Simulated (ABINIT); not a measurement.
# A GW chain in ABINIT: In2S3 (R-3c)

How does a plane-wave GW calculation on In2S3 (R-3c) run from the first input to the gap?

Method: PBEsol and many-body steps on it, plane waves, in ABINIT 10.8.3.

### Step 1. The structure

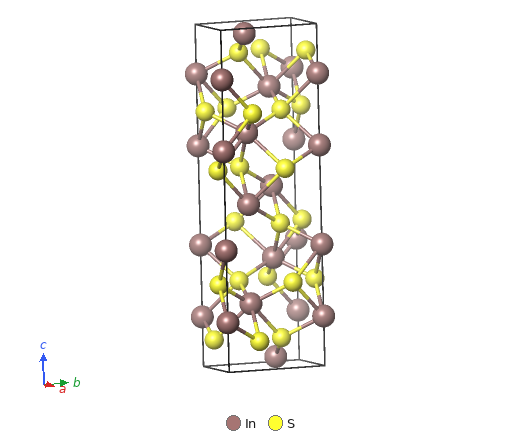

The cell as given, slightly off an axis (indium brown, sulfur yellow). This picture shows the conventional cell, with its axes. Some periodic images of atoms are drawn too.

Coordinates:

```cif
data_structure
_symmetry_space_group_name_H-M 'P 1'
_symmetry_Int_Tables_number 1
_cell_length_a 6.9749
_cell_length_b 6.9749
_cell_length_c 6.9749
_cell_angle_alpha 56.111
_cell_angle_beta 56.111
_cell_angle_gamma 56.111
_cell_volume 218.33
loop_
_atom_site_label
_atom_site_type_symbol
_atom_site_fract_x
_atom_site_fract_y
_atom_site_fract_z
_atom_site_occupancy
In1 In 0.35500 0.35500 0.35500 1
In2 In 0.14500 0.14500 0.14500 1
In3 In 0.64500 0.64500 0.64500 1
In4 In 0.85500 0.85500 0.85500 1
S5 S 0.56000 0.94000 0.25000 1
S6 S 0.25000 0.56000 0.94000 1
S7 S 0.94000 0.25000 0.56000 1
S8 S 0.44000 0.06000 0.75000 1
S9 S 0.75000 0.44000 0.06000 1
S10 S 0.06000 0.75000 0.44000 1
```

The cell and positions come from the Crystallography Open Database and are kept as given unless a step says otherwise.

### Step 2. Ground state

This step: ABINIT 10.8.3; DFT, PBEsol, plane waves, norm-conserving pseudopotentials.

The ground-state density comes first.

Contents of run.abi:

```
acell 3*1.0 Angstrom
rprim 
  3.280500000020 1.893997558088 5.856666666700
  -3.280500000020 1.893997558088 5.856666666700
  0.000000000000 -3.787995116177 5.856666666700
ntypat 2
znucl 49 16
natom 10
typat 1 1 1 1 2 2 2 2 2 2
xred 
  0.355000000000 0.355000000000 0.355000000000
  0.145000000000 0.145000000000 0.145000000000
  0.645000000000 0.645000000000 0.645000000000
  0.855000000000 0.855000000000 0.855000000000
  0.560000000000 0.940000000000 0.250000000000
  0.250000000000 0.560000000000 0.940000000000
  0.940000000000 0.250000000000 0.560000000000
  0.440000000000 0.060000000000 0.750000000000
  0.750000000000 0.440000000000 0.060000000000
  0.060000000000 0.750000000000 0.440000000000
pp_dirpath "pseudos"
pseudos "In.upf, S.upf"
ecut 33
ngkpt 4 4 4
nshiftk 1
shiftk 0 0 0
kptopt 1
chksymbreak 0
nband 69
occopt 1
tolvrs 1e-08
nstep 60
prtwf 0
optforces 0
optstress 0
indata_prefix "in"
outdata_prefix "out"
tmpdata_prefix "tmp"
```

On the command line:

```bash
$ OMP_NUM_THREADS=1 mpirun -n 8 abinit run.abi > log
```

Numbers of over 12 decimals in the logs are rounded to 6 here.

Log:

```text
.Version 10.8.3 of ABINIT. v10.8.2 released Aug 2026.

 Symmetries : space group R-3 c (#167); Bravais hR (rhombohedral)
================================================================================
 Values of the parameters that define the memory need of the present run
     intxc =       0    ionmov =       0      iscf =       7    lmnmax =       6
     lnmax =       6     mgfft =      72  mpssoang =       3    mqgrid =    3001
     natom =      10  nloc_mem =       1    nspden =       1   nspinor =       1
    nsppol =       1      nsym =      12    n1xccc =    2501    ntypat =       2
    occopt =       1   xclevel =       2
-    mband =          69        mffmem =           1         mkmem =           2
       mpw =       13354          nfft =      373248          nkpt =          13
================================================================================
  Rough estimation (10% accuracy) of disk space for files :
================================================================================

--------------------------------------------------------------------------------
------------- Echo of variables that govern the present computation ------------
--------------------------------------------------------------------------------
 -outvars: echo values of preprocessed input variables --------
            acell      1.8897261259E+00  1.8897261259E+00  1.8897261259E+00 Bohr

      chksymbreak           0
             ecut      3.30000000E+01 Hartree
-          fftalg         312

              ixc     -116133
              kpt      0.00000000E+00  0.00000000E+00  0.00000000E+00
                       2.50000000E-01  0.00000000E+00  0.00000000E+00
                       5.00000000E-01  0.00000000E+00  0.00000000E+00
                       2.50000000E-01  2.50000000E-01  0.00000000E+00
                       5.00000000E-01  2.50000000E-01  0.00000000E+00
                      -2.50000000E-01  2.50000000E-01  0.00000000E+00
                       5.00000000E-01  5.00000000E-01  0.00000000E+00
                       2.50000000E-01  2.50000000E-01  2.50000000E-01
                       5.00000000E-01  2.50000000E-01  2.50000000E-01
                      -2.50000000E-01  2.50000000E-01  2.50000000E-01
                       5.00000000E-01  5.00000000E-01  2.50000000E-01
[...]
kptrlatt        4    0    0      0    4    0      0    0    4
          kptrlen      4.95939724E+01
P           mkmem           2
            natom          10
            nband          69
            ngfft          72      72      72
             nkpt          13
            nstep          60
             nsym          12
           ntypat           2
              occ      2.000000  2.000000  2.000000  2.000000  2.000000  2.000000
                       2.000000  2.000000  2.000000  2.000000  2.000000  2.000000
                       2.000000  2.000000  2.000000  2.000000  2.000000  2.000000
                       2.000000  2.000000  2.000000  2.000000  2.000000  2.000000
                       2.000000  2.000000  2.000000  2.000000  2.000000  2.000000
                       2.000000  2.000000  2.000000  2.000000  2.000000  2.000000
                       2.000000  2.000000  2.000000  2.000000  2.000000  2.000000
                       2.000000  2.000000  2.000000  2.000000  2.000000  2.000000
                       2.000000  2.000000  2.000000  2.000000  2.000000  2.000000
                       2.000000  2.000000  2.000000  2.000000  2.000000  2.000000
                       0.000000  0.000000  0.000000  0.000000  0.000000  0.000000
[...]
optforces           0
        optstress           0
            prtwf           0
            rprim      3.2805000000E+00  1.8939975581E+00  5.8566666667E+00
[...]
spgroup         167

           tolvrs      1.00000000E-08

             xred      3.5500000000E-01  3.5500000000E-01  3.5500000000E-01
[...]
znucl       49.00000   16.00000

================================================================================

 chkinp: Checking input parameters for consistency.

================================================================================
== DATASET  1 ==================================================================
-   mpi_nproc: 8, omp_nthreads: 1 (-1 if OMP is not activated)
-    --> not optimal distribution: autoparal keyword recommended in input file <--

--- !DatasetInfo
iteration_state: {dtset: 1, }
dimensions: {natom: 10, nkpt: 13, mband: 69, nsppol: 1, nspinor: 1, nspden: 1, mpw: 13354, }
cutoff_energies: {ecut:  33.0, pawecutdg:  -1.0, }
electrons: {nelect:   1.20000000E+02, charge:   0.00000000E+00, occopt:   1.00000000E+00, tsmear:   1.00000000E-02, }

 Real(R)+Recip(G) space primitive vectors, cartesian coordinates (Bohr,Bohr^-1):
 R(1)=  6.1992466  3.5791367 11.0674960  G(1)=  0.0806550  0.0465662  0.0301182
 R(2)= -6.1992466  3.5791367 11.0674960  G(2)= -0.0806550  0.0465662  0.0301182
 R(3)=  0.0000000 -7.1582733 11.0674960  G(3)=  0.0000000 -0.0931323  0.0301182
 Unit cell volume ucvol=  1.4733903E+03 bohr^3
 Angles (23,13,12)=  5.61112126E+01  5.61112126E+01  5.61112126E+01 degrees

 getcut: wavevector=  0.0000  0.0000  0.0000  ngfft=  72  72  72
         ecut(hartree)=     33.000   => boxcut(ratio)=   2.11239

[...]
--- l  ekb(1:nproj) -->
[...]
pspatm: atomic psp has been read  and splines computed

   2.25077285E+04                                ecore*ucvol(ha*bohr**3)
--------------------------------------------------------------------------------

_setup2: Arith. and geom. avg. npw (full set) are   13339.234   13339.222

================================================================================

--- !BeginCycle
iteration_state: {dtset: 1, }
solver: {iscf: 7, nstep: 60, nline: 4, wfoptalg: 0, }
tolerances: {tolvrs: 1.00E-08, }

     iter   Etot(hartree)      deltaE(h)  residm     vres2
 ETOT  1  -860.46956127943    -8.605E+02 2.767E-01 1.668E+03
 ETOT  2  -863.34440926280    -2.875E+00 2.393E-02 6.948E+02
 ETOT  3  -863.43244133313    -8.803E-02 2.317E-03 9.206E+00
 ETOT  4  -863.43326984582    -8.285E-04 1.688E-03 2.420E+00
 ETOT  5  -863.43352193398    -2.521E-04 1.356E-03 1.166E-01
 ETOT  6  -863.43353409523    -1.216E-05 5.853E-04 1.677E-02
 ETOT  7  -863.43353504700    -9.518E-07 4.704E-04 6.022E-04
 ETOT  8  -863.43353506847    -2.147E-08 1.927E-04 4.605E-05
 ETOT  9  -863.43353507079    -2.321E-09 2.248E-04 2.423E-06
 ETOT 10  -863.43353507101    -2.199E-10 1.347E-04 1.792E-08
 ETOT 11  -863.43353507099     1.990E-11 1.422E-04 8.828E-10

 At SCF step   11       vres2   =  8.83E-10 < tolvrs=  1.00E-08 =>converged.

--- !ResultsGS
iteration_state: {dtset: 1, }
comment   : Summary of ground state results
lattice_vectors:
- [  6.1992466,   3.5791367,  11.0674960, ]
- [ -6.1992466,   3.5791367,  11.0674960, ]
- [  0.0000000,  -7.1582733,  11.0674960, ]
lattice_lengths: [  13.18068,   13.18068,   13.18068, ]
lattice_angles: [ 56.111,  56.111,  56.111, ] # degrees, (23, 13, 12)
lattice_volume:   1.4733903E+03
convergence: {deltae:  1.990E-11, res2:  8.828E-10, residm:  1.422E-04, diffor:  0.000E+00, }
etotal    :  -8.63433535E+02
entropy   :   0.00000000E+00
fermie    :   1.74541601E-01
cartesian_stress_tensor: null
pressure_GPa: null
xred      :
- [  3.5500E-01,   3.5500E-01,   3.5500E-01, In]
- [  1.4500E-01,   1.4500E-01,   1.4500E-01, In]
- [  6.4500E-01,   6.4500E-01,   6.4500E-01, In]
- [  8.5500E-01,   8.5500E-01,   8.5500E-01, In]
- [  5.6000E-01,   9.4000E-01,   2.5000E-01,  S]
- [  2.5000E-01,   5.6000E-01,   9.4000E-01,  S]
- [  9.4000E-01,   2.5000E-01,   5.6000E-01,  S]
- [  4.4000E-01,   6.0000E-02,   7.5000E-01,  S]
- [  7.5000E-01,   4.4000E-01,   6.0000E-02,  S]
- [  6.0000E-02,   7.5000E-01,   4.4000E-01,  S]
cartesian_forces: null
force_length_stats: {min: null, max: null, mean: null, }

 Integrated electronic density in atomic spheres:
 ------------------------------------------------
 Atom  Sphere_radius  Integrated_density
[...]
================================================================================

 ----iterations are completed or convergence reached----

 Mean square residual over all n,k,spin=   41.398E-08; max=  14.220E-05
 reduced coordinates (array xred) for   10 atoms
[...]
0.250000000000      0.560000000000      0.940000000000
       0.940000000000      0.250000000000      0.560000000000
       0.440000000000      0.060000000000      0.750000000000
       0.750000000000      0.440000000000      0.060000000000
       0.060000000000      0.750000000000      0.440000000000
 rms dE/dt=  0.0000E+00; max dE/dt=  0.0000E+00; dE/dt below (all hartree)
    1       0.000000000000      0.000000000000      0.000000000000
    2       0.000000000000      0.000000000000      0.000000000000
    3       0.000000000000      0.000000000000      0.000000000000
    4       0.000000000000      0.000000000000      0.000000000000
    5       0.000000000000      0.000000000000      0.000000000000
    6       0.000000000000      0.000000000000      0.000000000000
    7       0.000000000000      0.000000000000      0.000000000000
    8       0.000000000000      0.000000000000      0.000000000000
    9       0.000000000000      0.000000000000      0.000000000000
   10       0.000000000000      0.000000000000      0.000000000000

 cartesian coordinates (angstrom) at end:
[...]
6     -1.016955    -2.026577    10.249167
    7      2.263545     0.132580    10.249167
    8      1.246590    -1.893998     7.320833
    9      1.016955     2.026577     7.320833
   10     -2.263545    -0.132580     7.320833
 length scales=  1.889726125908  1.889726125908  1.889726125908 bohr
              =  1.000000000000  1.000000000000  1.000000000000 angstroms
 prteigrs : about to open file out_EIG
 Fermi (or HOMO) energy (hartree) =   0.17454   Average Vxc (hartree)=  -0.37989
 Eigenvalues (hartree) for nkpt=  13  k points:
 kpt#   1, nband= 69, wtk=  0.01563, kpt=  0.0000  0.0000  0.0000 (reduced coord)
  -4.03236   -4.03234   -4.03233   -4.03233   -2.50820   -2.50820   -2.50819   -2.50818
  -2.50776   -2.50776   -2.50776   -2.50776   -2.50775   -2.50775   -2.50775   -2.50775
  -0.34647   -0.34647   -0.33800   -0.33800   -0.33155   -0.33155   -0.33029   -0.33029
  -0.32980   -0.32891   -0.32586   -0.32586   -0.32575   -0.32564   -0.32564   -0.32538
  -0.32538   -0.32414   -0.32414   -0.32371   -0.30938   -0.24711   -0.23567   -0.23567
  -0.21174   -0.21174   -0.06773   -0.04840    0.00204    0.01375    0.01375    0.04345
   0.06267    0.06267    0.06772    0.13388    0.13388    0.15636    0.15636    0.16239
   0.16239    0.16292    0.16660    0.16660    0.19223    0.25720    0.28985    0.35348
   0.35348    0.36680    0.36922    0.36922    0.37606
 prteigrs : prtvol=0 or 1, do not print more k-points.

--- !EnergyTerms
iteration_state     : {dtset: 1, }
comment             : Components of total free energy in Hartree
kinetic             :  2.94074530070340E+02
hartree             :  2.99041327159656E+02
xc                  : -1.30547562353667E+02
Ewald energy        : -4.54855236043673E+02
psp_core            :  1.52761478169782E+01
local_psp           : -8.27615772574972E+02
non_local_psp       : -5.88069691456575E+01
total_energy        : -8.63433535070995E+02
total_energy_eV     : -2.34952234205496E+04
band_energy         : -1.05579712253993E+02

== END DATASET(S) ==============================================================
================================================================================

 -outvars: echo values of variables after computation  --------
           etotal     -8.6343353507E+02
            nband          69
             nkpt          13
          spgroup         167
 [... the other variables as echoed above ...]

 Calculation completed.
```

Elapsed: 4 min, on 8 MPI ranks of Arm Neoverse N1, shared host; peak memory 1.6 GiB; 32 min of CPU time.

Numbers from this step:

| Property | Result |
| --- | --- |
| total energy | -23495.2234 eV |
| gap | 0.4814 eV |
| k of the valence top | 0.25, 0, 0 |
| k of the conduction bottom | 0, 0, 0 |
| least direct gap | 0.6974 eV |

The gap is indirect, with the least direct gap 0.22 eV higher.

(Part 1 of 3 ends here.)

[Paths, hosts, dates, memory and timing lines, banners, echoed tables and standing remarks are left out of the program output.]

[Logs are printed without paths, hosts, clocks, repeated set-up lines and the standing remarks that a program may print on its own settings, such as how far it seeks lower states.]

[Runs of the session that timed out or met a known fault of the program may be left out.]

[Hosts, paths, dates, database ids (printed as entryN), source tags and the programs' standing remarks are cut or masked in the printed files.]

[G0W0 gaps are taken among the corrected bands and points alone; a level outside them can change the order at an edge.]

[Where the unnamed code stands beside ABINIT at settings called matched, ABINIT's density can come from a denser mesh and the files from another edition; pairs whose starting gaps differed by over 0.03 eV were left out, so agreement reads better than it is.]
